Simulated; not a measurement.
# The band structure of MoTe₂

MoTe₂ in the trigonal space group P3̄m1, a = 3.560 Å and c = 24.811 Å. The bands below were taken from an LDA calculation by the program (a plane-wave cutoff of 420 eV and 12 × 12 × 2 k-points). Dots are the computed points. Zero is the top of the valence band.

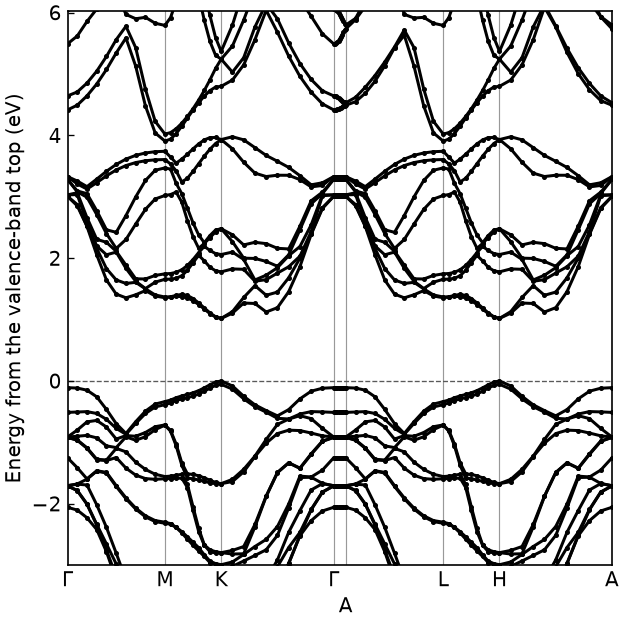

Both band edges lie at K and H on this path. The gap is 1.02 eV and direct on this path, to within 0.01 eV. LDA as a rule gives too small a gap, so the measured one is probably larger. No spin–orbit coupling is included, which for Te changes the bands noticeably. This is not the usual form of MoTe₂, which has the space group P6₃/mmc.

| point | highest filled (eV) | lowest empty (eV) | difference (eV) |
| --- | --- | --- | --- |
| Γ | −0.11 | 3.01 | 3.12 |
| M | −0.34 | 1.36 | 1.69 |
| K | 0.00 | 1.02 | 1.02 |
| A | −0.11 | 3.01 | 3.12 |
| L | −0.34 | 1.36 | 1.69 |
| H | 0.00 | 1.02 | 1.02 |

Measured cost: 40 s on 4 threads of Arm Neoverse V1, shared host (SCF and bands, LDA, Te2Mo, 6 atoms, k-mesh 12×12×2, cutoff 420 eV).
